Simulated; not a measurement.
# MgO: what the fields show

The calculation's input:

```
crystal:
  lattice:
    - [3.5396415779, 0.0, 0.0]
    - [-1.769820789, 3.0654195267, 0.0]
    - [0.0, 0.0, 4.0613847465]
  atoms:
    - { symbol: Mg, position: [0.6666666667, 0.3333333333, 0.75] }
    - { symbol: Mg, position: [0.3333333333, 0.6666666667, 0.25] }
    - { symbol: O, position: [0.6666666667, 0.3333333333, 0.25] }
    - { symbol: O, position: [0.3333333333, 0.6666666667, 0.75] }
basis:
  ecutwfc: 520.0
kpoints:
  mp_grid: { grid: [9, 9, 6] }
hamiltonian:
  xc: pbe
  pseudopotentials: { kind: paw, paw: { folder: soft_1 } }
scf:
  occupations: { method: gaussian, width: 0.05 }
output:
  forces: true
  stress: true
  eigenvalues: true
  write_density: true
  write_potential: true
  elf: true
  volumetric_format: npy
```

Run with:

```sh
dft run input.yaml --threads 1 --pin off --max-ram 2048MiB --backend cpu --events-out ev --progress --plain --runs-dir out
```

Below, planes, directions and counts refer to the conventional cell (a = 3.54 Å, b = 3.54 Å, c = 4.06 Å, α = 90.00°, β = 90.00°, γ = 120.00°).

Space group P6₃/mmc; a structure from a database of computed crystals, not necessarily the ambient phase; computed pressure about 5 GPa in this cell; PAW files of the earlier set (soft_1).

The calculation used DFT PBE, scalar-relativistic, plane waves, PAW.

The density is the valence pseudo-density of a PAW calculation; it isn't the true density close to the nuclei.

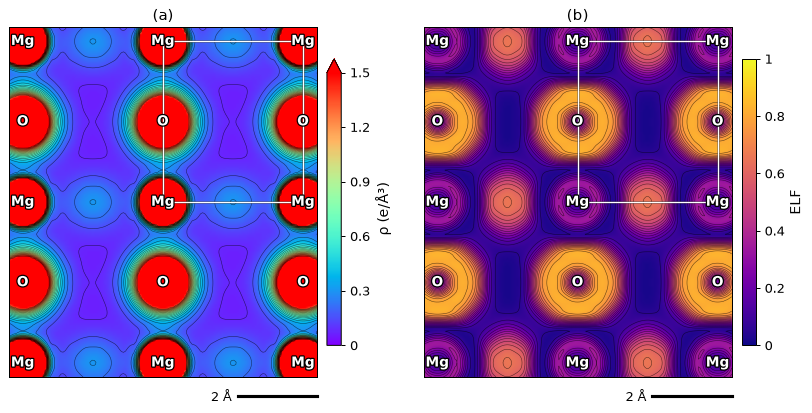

Figure 1. (a) valence pseudo-density; (b) electron localisation function on the (100) plane of the conventional cell.

**Describe what can be read from this map.**

- Atoms in the plane: Mg and O.
- Mg–O (2.03 Å): ρ is about 0.41 e/Å³ halfway; the ELF peaks at about 0.85 in the valence shell of O, 0.7 Å from its nucleus, and is about 0.35 at the midpoint (a closed-shell, largely ionic contact).
- Between the atoms the lowest density in this plane is 0.06 e/Å³.

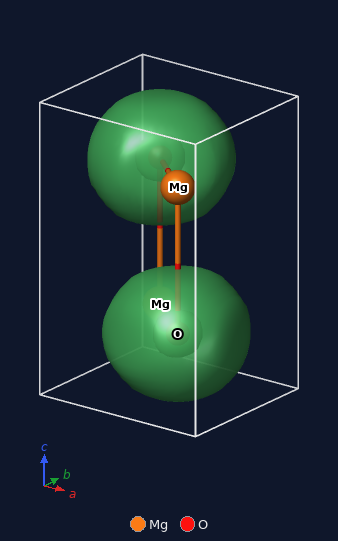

Figure 2. Isosurface of the ELF at 0.65 (green), seen slightly off an axis. Only the valence region is drawn (cores and ρ < 0.01 e/Å³ removed). Sticks mark near contacts.

**What do the ELF domains correspond to?**

At this value the surface marks out two regions wrapped around O (the valence shell of each), counted in one cell of 4 atoms. Any copies at cell faces, edges or corners count once.

**Does the calculation give a band gap?**

It is gapped, with a Kohn–Sham gap of 3.5 eV on the k-point mesh (the band edges may lie off the mesh, which would make the gap smaller).

The PBE single point behind this (4 atoms in its input) took 3.9 s of wall time on one thread of Intel Xeon Platinum 8488C (Sapphire Rapids), with a peak memory of 0.39 GiB. The host was shared, so the time is rough. The program was a development build.
